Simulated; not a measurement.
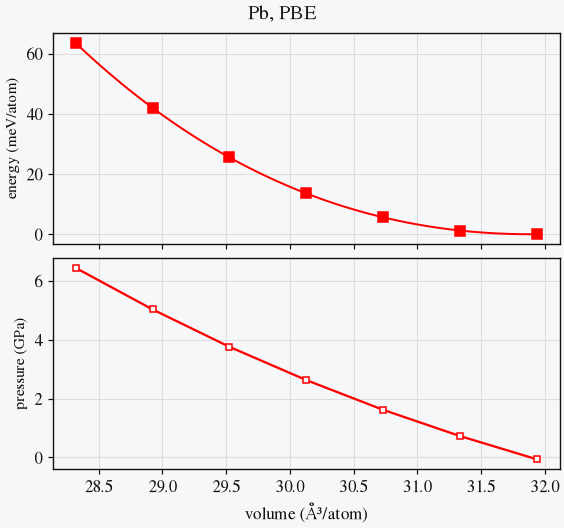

**Figure.** Energy and pressure against volume for Pb, space group P-1 (No. 2).

A third-order Birch–Murnaghan fit gives V0 = 31.89 Å³/atom, B0 = 39.9 GPa and B′ = 5.2. The energy falls from 63.52 meV/atom at volume 28.32 Å³/atom to 0.01 meV/atom at 31.94 Å³/atom. The pressure falls from 6.44 GPa at volume 28.32 Å³/atom to −0.06 GPa at 31.94 Å³/atom.

Method: all-electron LAPW DFT, no spin polarisation; energies at scaled volumes of the given cell, shape and fractions fixed, counted from the fit's minimum, third-order Birch-Murnaghan fit. Level: PBE.

```json
{"setting": "k mesh", "value": "9×9×9"}
{"setting": "occupations", "value": "Fermi–Dirac"}
{"setting": "smearing width", "value": "0.05 eV"}
{"setting": "potentials", "value": "all electron LAPW, scalar relativistic"}
{"setting": "program settings", "value": "basis error eV/atom 0.0005"}
```

Cell as given: a = 3.476 Å, b = 3.523 Å, c = 3.499 Å, α = 59.64°, β = 59.57°, γ = 60.06°; 1 atom.

Note: the fit and the printed pressures don't fully agree, or the minimum lies near the end of the range; spin-orbit coupling left out, heavy elements; shape and atomic fractions are frozen while scaling, which makes layered, chain and framework solids too stiff.

Time and hardware: the PBE equation of state behind this took 3.8 min of wall time on one thread of Arm Neoverse V2. The host was shared, so the time is rough. The program was a development build.
